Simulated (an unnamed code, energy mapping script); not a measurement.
# CoTe2 (Mattagamite): energy mapping under PBE+U (3.5 eV)

Wanted: the magnetic order of CoTe2 (Mattagamite), its couplings and an estimate of its ordering temperature, by PBE+U (3.5 eV).

Program: the unnamed code. Level of theory: PBE with U = 3.5 eV on Co d, ortho-atomic projectors; plane waves, U on orthogonalised atomic orbitals unless named otherwise, collinear spin, no spin–orbit coupling. Results are calculated unless marked as measured.

The database entry behind the starting cell is an old determination (1938), so it need not match the best structure at ambient conditions.

## Step 1: The starting structure

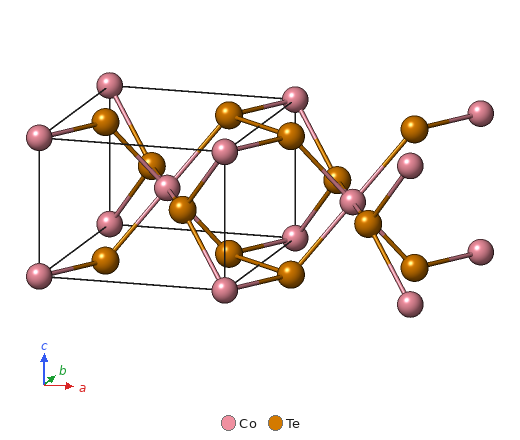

The cell as given, slightly off an axis (cobalt pink, tellurium orange). 2×1×1 cells are drawn. Some periodic images of atoms are drawn too.

A Hubbard U penalises fractional filling of the shell. It raises the cost of virtual hops to the neighbours, so couplings that rest on such hops usually weaken.

## Step 2: A first run with parallel moments

One run in the crystal's own cell, under PBE with U = 3.15 eV on Co d, ortho-atomic projectors, shows which elements keep a moment. Transition or f elements with 0.3 μB or more enter the spin model; moments induced on other atoms do not.

input.yaml reads:

```yaml
crystal:
  lattice:
    - [5.301, 0.0, 0.0]
    - [0.0, 6.298, 0.0]
    - [0.0, 0.0, 3.882]
  atoms:
    - { symbol: Co, position: [0.0, 0.0, 0.0], spin: 3.0 }
    - { symbol: Co, position: [0.5, 0.5, 0.5], spin: 3.0 }
    - { symbol: Te, position: [0.22, 0.36, 0.0] }
    - { symbol: Te, position: [0.28, 0.86, 0.5] }
    - { symbol: Te, position: [0.78, 0.64, 0.0] }
    - { symbol: Te, position: [0.72, 0.14, 0.5] }
magnetization:
  spin_polarized: true
kpoints:
  mp_grid: { grid: [5, 4, 7] }
hamiltonian:
  xc: pbe
  hubbard:
    sites: [{ species: Co, l: d, u_eff: 3.15 }]
    projectors: ortho-atomic
scf:
  occupations: { method: fermi_dirac, width: 0.05 }
output:
  eigenvalues: true
```

Started as:

```sh
> dft run input.yaml --threads 4 --pin off --max-ram 14336MiB --backend cpu --events-out ev --progress --plain --runs-dir out
```

Numbers of over 12 decimals in the logs are rounded to 6 here.

The log of the run:

```text
Engine: dft, aarch64-unknown-linux-gnu
Pseudopotentials: kind: paw
Pseudopotential: Co, paw, valence charge 17, recommended cutoff 420 eV (normal), Co.paw
Pseudopotential: Te, paw, valence charge 16, recommended cutoff 420 eV (normal), Te.paw
Functional definition: PBE
  parameter kappa = 0.804
  parameter beta = 0.066725
  exchange = pbe_x(kappa = kappa, mu = beta*pi^2/3)
  correlation = pbe_c(beta = beta)
Crystal: 6 atoms, lattice volume = 129.603 Å³
Basis set: ecut = 420 eV, 2557 PW (Γ)
Bands: 63, of which v1, the nominal top of the filled ones, is band 49 counted from 1 (48 counted from 0)
Symmetry: 8 space group operations
Space group: Pnnm (ITA 58), of the structure as read, at distance tolerance 5.1e-5 Å
Magnetic group: BNS 58.393 (UNI 491), of the structure as read, at distance tolerance 5.1e-5 Å
k-points: 36 of 140
Non-local potential: Co, projectors of the file, l = 0: 3, l = 1: 2, l = 2: 3, l = 3: 1
Non-local potential: Te, projectors of the file, l = 0: 2, l = 1: 2, l = 2: 2, l = 3: 2
PAW form: soft (Blöchl's): semilocal exchange-correlation on the pseudo side does not see the compensation charge
PAW one-centre angular grid: Co, 590 points (default); XC on 64 Gauss nodes
PAW one-centre angular grid: Te, 590 points (default); XC on 64 Gauss nodes
Initial density: superposition of atomic densities (chi_scale 0.1, normalization cell)
Starting moments: Σ|m| = 6 μB on 2 of 6 sites
Initial wavefunctions: pseudopotential atomic-orbital guess
Functional: x = pbe(κ = 0.804, μ = 0.219515), c = pbe(β = 0.066725)
SCF iter   1: F=—  HF=-38170.769774 eV  |F-HF|=—  |Δ(HF+E_count)|=         —  Δρ=1.92e-1 (↑2.66e-2 ↓1.92e-1)  dr2=4.41e1  dr2_m=1.29e1  M=1.666 μB ∫|m|=2.103 μB  β_m=0.30  ethr=3.10e-3  ⟨swp⟩=7.3  Hψ=18122  notcnv=0  defer=37
preconditioner: auto → Kerker (q_TF=auto, 2.604 Å⁻¹)  [metal: Δε(μ)=0.032 eV  Ē_g=10.204 eV  σ=0.050 eV  W_gap=0.16  n_scr=42 (ndim 8)  ℏωp=21.1 eV  f_vac=0.000  D(μ)=1.74/eV (n_scr^D=8)]
spin=Collinear: Kerker preconditioning applied to the charge; magnetization (m = ρ↑ − ρ↓) channel mixes plain (no charge-response kernel on spin).
SCF iter   2: F=—  HF=-38169.061803 eV  |F-HF|=—  |Δ(HF+E_count)|=    1.71e0  Δρ=7.49e-2 (↑7.49e-2 ↓3.00e-2)  dr2=3.58e0  dr2_m=2.00e0  M=2.201 μB ∫|m|=3.612 μB  β_m=0.30  ethr=3.10e-3  ⟨swp⟩=3.2  Hψ=9854  notcnv=0  defer=461
SCF iter   3: F=—  HF=-38169.078390 eV  |F-HF|=—  |Δ(HF+E_count)|=   1.66e-2  Δρ=5.08e-2 (↑3.60e-2 ↓5.08e-2)  dr2=3.21e0  dr2_m=1.96e0  M=2.025 μB ∫|m|=3.017 μB  β_m=0.30  ethr=3.10e-3  ⟨swp⟩=2.2  Hψ=6808  notcnv=0  defer=444
[...]
SCF iter   9: F=—  HF=-38169.494462 eV  |F-HF|=—  |Δ(HF+E_count)|=   9.36e-3  Δρ=9.72e-4 (↑6.99e-4 ↓9.72e-4)  dr2=8.85e-4  dr2_m=2.83e-4  M=2.000 μB ∫|m|=3.019 μB  β_m=0.69  ethr=5.90e-6  ⟨swp⟩=2.5  Hψ=9221  notcnv=0  defer=439
[...]
SCF 1 converged in 16 iterations: F = -38169.498554 eV  dr2 = 1.30e-8
[...]
Symmetry: 1 space group operations
k-points: 71 of 140 (time reversal used)
[...]
spin=Collinear: Kerker preconditioning applied to the charge; magnetization (m = ρ↑ − ρ↓) channel mixes plain (no charge-response kernel on spin).
[...]
SCF 2 converged in 28 iterations: F = -38169.498554 eV  dr2 = 7.00e-8
[...]
an SCF from ferromagnetic starting moments (3.00, 3.00, 0.00, 0.00, 0.00, 0.00 Bohr magnetons, atom by atom) closed no lower than the state that the run had reached (+0.00 meV in free energy), which stands; the SCF set out from the atoms and, under a Hubbard term, can stand on another filling of the shells than the run's state, so that by this SCF it is not known whether that order lies lower
SCF converged after 16 iterations
Magnetization: 2.0005 μB (50.0002 up, 47.9998 down)
Absolute magnetization: 3.0778 μB (∫|ρ↑−ρ↓|, with the PAW one-centre terms)
Spin contamination: 0.3771 ħ² per cell (⟨S²⟩ above its minimum at these occupations)
Per-site moments (μB) at R_I (Å): [(1.227606, 1.051724), (1.227606, 1.051724), (-0.055847, 1.051724), (-0.055847, 1.051724), (-0.055847, 1.051724), (-0.055847, 1.051724)]
Free energy (F): -38169.498554 eV
Harris-Foulkes:  -38169.498554 eV  (|F-HF|=5.67e-9)
Internal energy: -38169.488570 eV  (E = F + TS)
E sigma→0 (E₀):  -38169.493562 eV
Entropy (-TS):   -0.009984 eV (-1.664 meV/atom)
Fermi energy:    13.446223 eV
--- Per-component energies (eV) ---
  E_band       = -1457.862845
  E_kinetic    = 1635.891099
  E_local      = -11631.648889  (includes V_loc(G=0)·N_el)
  E_nonlocal   = -313.917994
  E_hartree    = 6109.023712
  E_xc         = -816.383421
  E_vxc        = -828.857028  (∫ρ·V_xc dr)
  E_hubbard    = 3.049562  (on-site DFT+U / exact-exchange correction)
  E_vhub       = -19.262934  (the Hubbard potential's part of the band-sum identity)
  E_paw        = -21692.464280  (= ΣΔE_a)
  E_vpaw       = -2518.104808  (= ΣTr[D̂ρ^β])
  E_aug_tail   = -0.000610  (compensation charges beyond the density's cutoff)
  E_ewald      = -11463.037749
  E_smearing   = -0.009984  (= −TS)
  E_closure    = 0.000000  (closes the sum)
  Σ components = -38169.498554   (vs F -38169.498554, Δ=0.00e0)
--- Band table (eV; the first three rows and the last of 72) ---
  k-point 0 ↑: bands = [... 45 lower, 10.8026, 10.9555, 11.9422, 13.1904, 14.6505, 14.6920, 14.9990, 15.1582, ... 10 higher]
  k-point 1 ↑: bands = [... 45 lower, 10.5450, 11.0843, 12.1548, 12.4852, 13.4860, 14.0252, 14.8582, 15.1326, ... 10 higher]
  k-point 2 ↑: bands = [... 45 lower, 10.8740, 11.0919, 11.5203, 12.4627, 12.5027, 12.9159, 14.0975, 14.5249, ... 10 higher]
  k-point 35 ↓: bands = [... 45 lower, 11.5900, 11.6942, 11.6942, 14.1693, 14.1693, 15.2809, 15.2809, 15.9027, ... 10 higher]
Occupation matrices written to <dir>
```

Run time: 2.1 min. Hardware: 4 threads of Arm Neoverse V1, shared host; peak memory 1.5 GiB; 8.4 min of CPU time.

Spin moment in the sphere by atom:

| atom | spin moment in the sphere (μB) |
| --- | --- |
| Co1 | 1.23 |
| Co2 | 1.23 |
| Te3 | -0.06 |
| Te4 | -0.06 |
| Te5 | -0.06 |
| Te6 | -0.06 |

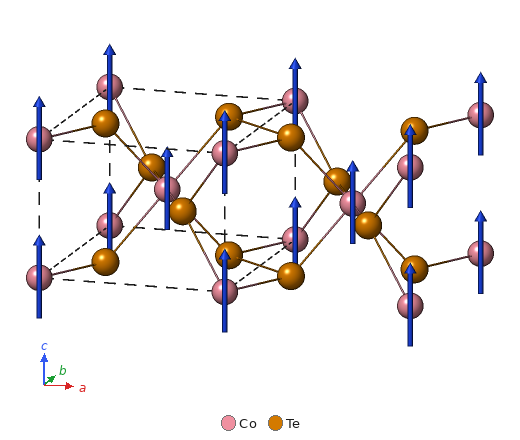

Spin moment in the sphere as arrows, the longest 1.23 μB. Up and down stand for the sign. Arrows give size and sign along the axis of quantisation, drawn up and down the page. 2×1×1 cells are drawn. Some periodic images of atoms are drawn too.

The run ends ferromagnetic; Co carries the moments.

## Step 3: A run to fix the orbital filling

A corrected shell can settle in several orbital fillings. One parallel run, with an occupation width a fifth wider than the orders use, therefore is to supply the occupation matrices. All orders start from them.

input.yaml, the sections that differ from step 2:

```yaml
kpoints:
  mp_grid: { grid: [7, 6, 9] }
hamiltonian:
  xc: pbe
  hubbard:
    sites: [{ species: Co, l: d, u_eff: 3.5 }]
    projectors: ortho-atomic
scf:
  occupations: { method: fermi_dirac, width: 0.06 }
# crystal, magnetization, output: as in step 2
```

The log of the run:

```text
[...]
Crystal: 6 atoms, lattice volume = 129.603 Å³
Basis set: ecut = 420 eV, 2557 PW (Γ)
Bands: 63, of which v1, the nominal top of the filled ones, is band 49 counted from 1 (48 counted from 0)
Symmetry: 8 space group operations
[...]
k-points: 80 of 378
[...]
Starting moments: Σ|m| = 6 μB on 2 of 6 sites
[...]
SCF iter   1: F=—  HF=-38170.148258 eV  |F-HF|=—  |Δ(HF+E_count)|=         —  Δρ=1.91e-1 (↑2.64e-2 ↓1.91e-1)  dr2=4.42e1  dr2_m=1.27e1  M=1.603 μB ∫|m|=2.130 μB  β_m=0.30  ethr=3.10e-3  ⟨swp⟩=7.1  Hψ=39793  notcnv=0  defer=144
[...]
SCF iter  17: F=-38169.158662 eV  HF=-38169.158662 eV  |F-HF|=7.87e-9  |Δ(HF+E_count)|=   4.11e-8  Δρ=2.90e-6 (↑1.85e-6 ↓2.90e-6)  dr2=2.31e-8  dr2_m=8.23e-10  M=2.001 μB ∫|m|=3.199 μB  ethr=1.02e-10  ⟨swp⟩=1.2  Hψ=22327  notcnv=0
SCF 1 converged in 17 iterations: F = -38169.158662 eV  dr2 = 2.31e-8
[...]
Symmetry: 1 space group operations
k-points: 190 of 378 (time reversal used)
[...]
SCF 2 converged in 29 iterations: F = -38169.158662 eV  dr2 = 7.96e-8
[...]
SCF converged after 17 iterations
Magnetization: 2.0015 μB (50.0007 up, 47.9993 down)
Absolute magnetization: 3.2075 μB (∫|ρ↑−ρ↓|, with the PAW one-centre terms)
[...]
Per-site moments (μB) at R_I (Å): [(1.262692, 1.051724), (1.262692, 1.051724), (-0.065206, 1.051724), (-0.065206, 1.051724), (-0.065206, 1.051724), (-0.065206, 1.051724)]
Free energy (F): -38169.158662 eV
[...]
Internal energy: -38169.139234 eV  (E = F + TS)
E sigma→0 (E₀):  -38169.148948 eV
Entropy (-TS):   -0.019428 eV (-3.238 meV/atom)
Fermi energy:    13.383807 eV
[...]
--- Band table (eV; the first three rows and the last of 160) ---
  k-point 0 ↑: bands = [... 45 lower, 10.6677, 10.8871, 11.8462, 13.1995, 14.6222, 14.6970, 14.9646, 15.1353, ... 10 higher]
  k-point 1 ↑: bands = [... 45 lower, 10.6471, 10.9214, 12.0001, 12.7039, 13.7064, 14.3594, 14.9127, 15.1370, ... 10 higher]
  k-point 2 ↑: bands = [... 45 lower, 10.5215, 10.9996, 11.8781, 12.2626, 12.9979, 13.0811, 14.4600, 14.8765, ... 10 higher]
  k-point 79 ↓: bands = [... 45 lower, 11.5120, 11.6747, 11.6747, 14.1065, 14.1065, 15.4341, 15.4341, 15.9840, ... 10 higher]
Occupation matrices written to <dir>
```

Elapsed: 6.3 min, on 4 threads; peak memory 3.3 GiB.

Read from the output:

- final state: ferromagnetic
- electrons in the corrected shells: 8.045, 8.045 e
- largest moment: 1.263 μB

## Step 4: Run 1 (parallel; cell A, 12 atoms)

The parallel order is the zero of energy for this cell and mesh.

input.yaml reads:

```yaml
crystal:
  lattice:
    - [5.301, 0.0, 0.0]
    - [0.0, 6.298, 3.882]
    - [0.0, -6.298, 3.882]
  atoms:
    - { symbol: Co, position: [0.0, 0.0, 0.0], spin: 3.0 }
    - { symbol: Co, position: [0.0, 0.5, 0.5], spin: 3.0 }
    - { symbol: Co, position: [0.5, 0.5, 0.0], spin: 3.0 }
    - { symbol: Co, position: [0.5, 0.0, 0.5], spin: 3.0 }
    - { symbol: Te, position: [0.22, 0.18, 0.82] }
    - { symbol: Te, position: [0.22, 0.68, 0.32] }
    - { symbol: Te, position: [0.28, 0.68, 0.82] }
    - { symbol: Te, position: [0.28, 0.18, 0.32] }
    - { symbol: Te, position: [0.78, 0.32, 0.68] }
    - { symbol: Te, position: [0.78, 0.82, 0.18] }
    - { symbol: Te, position: [0.72, 0.32, 0.18] }
    - { symbol: Te, position: [0.72, 0.82, 0.68] }
magnetization:
  spin_polarized: true
kpoints:
  mp_grid: { grid: [7, 6, 6] }
hamiltonian:
  xc: pbe
  hubbard:
    sites:
      - { species: Co, l: d, u_eff: 3.5 }
      - { site: 0, l: d, u_eff: 3.5, starting_ns: [{ spin: up, occupation_matrix: co1_major }, { spin: down, occupation_matrix: co1_minor }] }
      - { site: 1, l: d, u_eff: 3.5, starting_ns: [{ spin: up, occupation_matrix: co1_major }, { spin: down, occupation_matrix: co1_minor }] }
      - { site: 2, l: d, u_eff: 3.5, starting_ns: [{ spin: up, occupation_matrix: co2_major }, { spin: down, occupation_matrix: co2_minor }] }
      - { site: 3, l: d, u_eff: 3.5, starting_ns: [{ spin: up, occupation_matrix: co2_major }, { spin: down, occupation_matrix: co2_minor }] }
    projectors: ortho-atomic
    occupation_matrices:
      co1_major:
        matrix:
          - [0.937, 0.0, 0.0, -0.024, 0.035]
          - [0.0, 0.912, 0.025, 0.0, 0.0]
          - [0.0, 0.025, 0.939, 0.0, 0.0]
          - [-0.024, 0.0, 0.0, 0.937, 0.023]
          - [0.035, 0.0, 0.0, 0.023, 0.924]
      co1_minor:
        matrix:
          - [0.821, 0.0, 0.0, -0.144, 0.217]
          - [0.0, 0.416, 0.268, 0.0, 0.0]
          - [0.0, 0.268, 0.778, 0.0, 0.0]
          - [-0.144, 0.0, 0.0, 0.768, 0.212]
          - [0.217, 0.0, 0.0, 0.212, 0.613]
      co2_major:
        matrix:
          - [0.937, 0.0, 0.0, -0.024, -0.035]
          - [0.0, 0.912, -0.025, 0.0, 0.0]
          - [0.0, -0.025, 0.939, 0.0, 0.0]
          - [-0.024, 0.0, 0.0, 0.937, -0.023]
          - [-0.035, 0.0, 0.0, -0.023, 0.924]
      co2_minor:
        matrix:
          - [0.821, 0.0, 0.0, -0.144, -0.217]
          - [0.0, 0.416, -0.268, 0.0, 0.0]
          - [0.0, -0.268, 0.778, 0.0, 0.0]
          - [-0.144, 0.0, 0.0, 0.768, -0.212]
          - [-0.217, 0.0, 0.0, -0.212, 0.613]
scf:
  occupations: { method: fermi_dirac, width: 0.05 }
output:
  eigenvalues: true
  write_density: true
  write_potential: true
  elf: true
  volumetric_format: npy
```

The log of the run:

```text
[...]
Crystal: 12 atoms, lattice volume = 259.207 Å³
Basis set: ecut = 420 eV, 5073 PW (Γ)
Bands: 125, of which v1, the nominal top of the filled ones, is band 98 counted from 1 (97 counted from 0)
Symmetry: 16 space group operations
[...]
k-points: 52 of 252
[...]
Starting moments: Σ|m| = 12 μB on 4 of 12 sites
[...]
SCF iter   1: F=—  HF=-76345.716948 eV  |F-HF|=—  |Δ(HF+E_count)|=         —  Δρ=1.95e-1 (↑2.72e-2 ↓1.95e-1)  dr2=8.98e1  dr2_m=2.68e1  M=3.267 μB ∫|m|=4.094 μB  β_m=0.30  ethr=3.10e-3  ⟨swp⟩=6.0  Hψ=47920  notcnv=0  defer=631
[...]
SCF iter  15: F=-76338.305130 eV  HF=-76338.305130 eV  |F-HF|=1.32e-8  |Δ(HF+E_count)|=   4.43e-7  Δρ=3.68e-6 (↑1.67e-6 ↓3.68e-6)  dr2=2.99e-8  dr2_m=6.01e-9  M=4.001 μB ∫|m|=6.404 μB  ethr=5.10e-11  ⟨swp⟩=11.5  Hψ=56170  notcnv=0
SCF 1 converged in 15 iterations: F = -76338.305130 eV  dr2 = 2.99e-8
[...]
SCF converged after 15 iterations
Magnetization: 4.0011 μB (100.0005 up, 95.9995 down)
Absolute magnetization: 6.4205 μB (∫|ρ↑−ρ↓|, with the PAW one-centre terms)
[...]
Per-site moments (μB) at R_I (Å): [(1.262483, 1.051724), (1.262483, 1.051724), (1.262483, 1.051724), (1.262483, 1.051724), (-0.065239, 1.051724), (-0.065239, 1.051724), (-0.065239, 1.051724), (-0.065239, 1.051724), (-0.065239, 1.051724), (-0.065239, 1.051724), (-0.065239, 1.051724), (-0.065239, 1.051724)]
Free energy (F): -76338.305130 eV
[...]
Internal energy: -76338.276261 eV  (E = F + TS)
E sigma→0 (E₀):  -76338.290696 eV
Entropy (-TS):   -0.028869 eV (-2.406 meV/atom)
Fermi energy:    13.390894 eV
[...]
--- Specified on-site occupations, and those of the state reported ---
  electrons in the specified blocks: 32.1800 specified, 32.1811 found
  site 1 (l=d) ↑: largest change of an orbital's occupation 0.0029; electrons 4.6490 specified, 4.6481 found; spectral distance 0.0030
[...]
site 3 (l=d) ↓: largest change of an orbital's occupation 0.0008; electrons 3.3960 specified, 3.3971 found; spectral distance 0.0006
[...]
--- Band table (eV; the first three rows and the last of 104) ---
  k-point 0 ↑: bands = [... 94 lower, 10.8958, 11.1940, 11.1940, 11.8443, 13.1995, 13.5083, 13.5083, 14.6228, ... 23 higher]
  k-point 1 ↑: bands = [... 94 lower, 11.0275, 11.4164, 11.6266, 11.9693, 12.7943, 13.5214, 13.6779, 14.0259, ... 23 higher]
  k-point 2 ↑: bands = [... 94 lower, 11.2631, 12.0026, 12.0450, 12.1291, 12.3258, 13.5498, 13.5947, 13.7621, ... 23 higher]
  k-point 51 ↓: bands = [... 94 lower, 12.1238, 12.1238, 14.2872, 14.2872, 14.5393, 14.5393, 14.8521, 14.8521, ... 23 higher]
Occupation matrices written to <dir>
```

It took 98 s on 4 threads; peak memory 2.8 GiB; 6.5 min of CPU time.

Spin moment in the sphere by atom:

| atom | spin moment in the sphere (μB) |
| --- | --- |
| Co1 | 1.26 |
| Co2 | 1.26 |
| Co3 | 1.26 |
| Co4 | 1.26 |
| Te5 | -0.07 |
| Te6 | -0.07 |
| Te7 | -0.07 |
| Te8 | -0.07 |
| Te9 | -0.07 |
| Te10 | -0.07 |
| Te11 | -0.07 |
| Te12 | -0.07 |

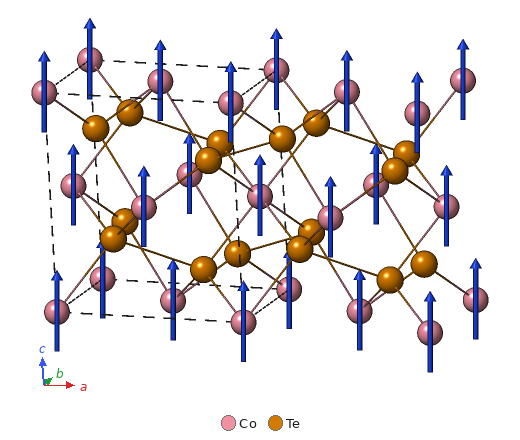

Spin moment in the sphere as arrows, the longest 1.26 μB. Up and down stand for the sign. Arrows give size and sign along the axis of quantisation, drawn up and down the page. Bonds to atoms that aren't drawn are left out. 2×1×1 cells are drawn. Some periodic images of atoms are drawn too.

The run ends ferromagnetic.

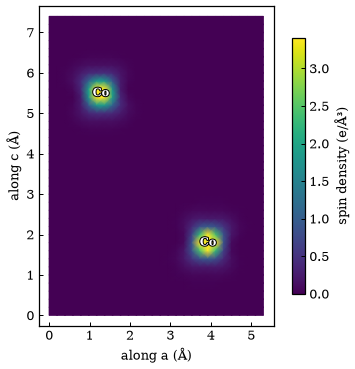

Spin density in the ac plane at fractional y = 0.000, with atoms of Co within 0.2 Å of it. The map starts off the cell's origin, so that atoms lie inside it.

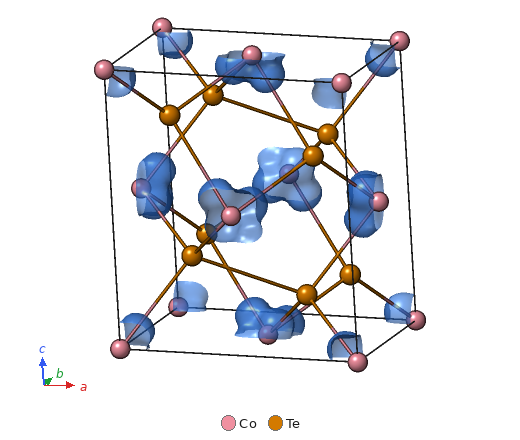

Surface of spin density = 0.12 e/Å³, which holds about 70 % of the integral of its size. Bonds to atoms that aren't drawn are left out.

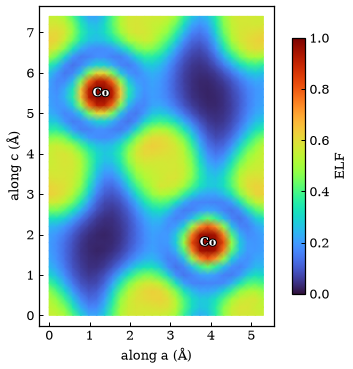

ELF in the ac plane at fractional y = 0.000, with atoms of Co within 0.2 Å of it. It is the smooth field of the valence electrons, not physical close to the nuclei. The map starts off the cell's origin, so that atoms lie inside it.

[end of part 1 of 3]

[Logs and program files are shortened in this print: banners, set-up blocks, solver, clock and traceback lines can be left out without a mark of their own.]

[Logs are printed without paths, hosts, clocks, repeated set-up lines and the standing remarks that a program may print on its own settings, such as how far it seeks lower states.]

[Hosts, paths, dates, database ids (printed as entryN), source tags and the programs' standing remarks are cut or masked in the printed files.]

[Where a cell is said to come from a database of computed structures, the database is the Materials Project.]
